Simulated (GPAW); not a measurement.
# The band structure of GeSe

A single layer of GeSe with a rectangular cell, 2.8 Å from its lowest to its highest nuclei, with a = 3.820 Å and b = 4.380 Å in the plane. These bands were taken from an LDA calculation by GPAW (a plane-wave cutoff of 450 eV). Dots are the computed points. Zero is the top of the valence band.

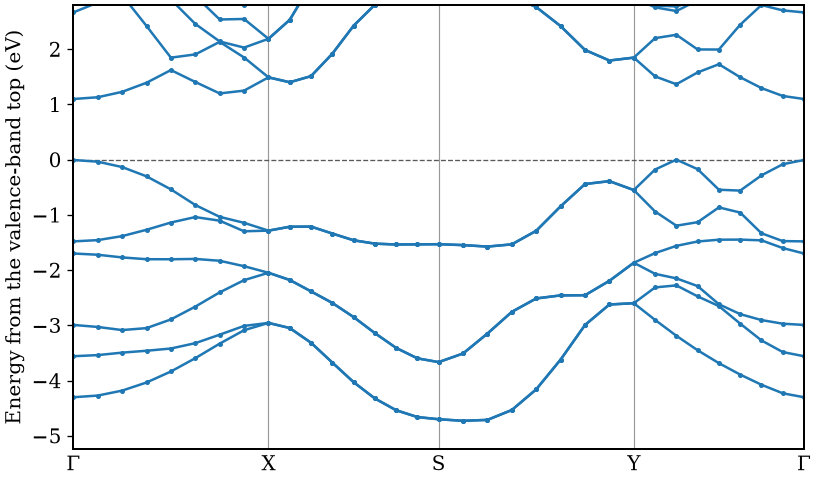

Along this path the valence-band top lies between Y and Γ (about 25 % of the way from Y) and the conduction-band bottom at Γ. The gap is 1.10 eV, only 6 meV less than the smallest vertical one. The uppermost set of filled bands, six in number, spans 4.7 eV on these lines. LDA as a rule gives too small a gap, so the measured one is probably larger. The run leaves out spin–orbit coupling, which splits some of these bands by up to a few tenths of an eV.

| point | highest filled (eV) | lowest empty (eV) | difference (eV) |
| --- | --- | --- | --- |
| Γ | −0.01 | 1.10 | 1.10 |
| X | −1.29 | 1.49 | 2.78 |
| S | −1.53 | 3.03 | 4.56 |
| Y | −0.55 | 1.85 | 2.40 |

Some of these levels lie outside the frame of the plot.

Wall times in the study that this comes from, which may hold more runs than are used here (GPAW, LDA, GeSe, 4 atoms, cutoff 450 eV), all on 4 MPI ranks of Arm Neoverse V2, shared host:

| run | k-mesh | wall time |
| --- | --- | --- |
| SCF | 10×8×1 | 16 s |
| bands | – | 10 s |

Each time is that of one step. Some steps read the files of earlier runs, which need not all be listed here.
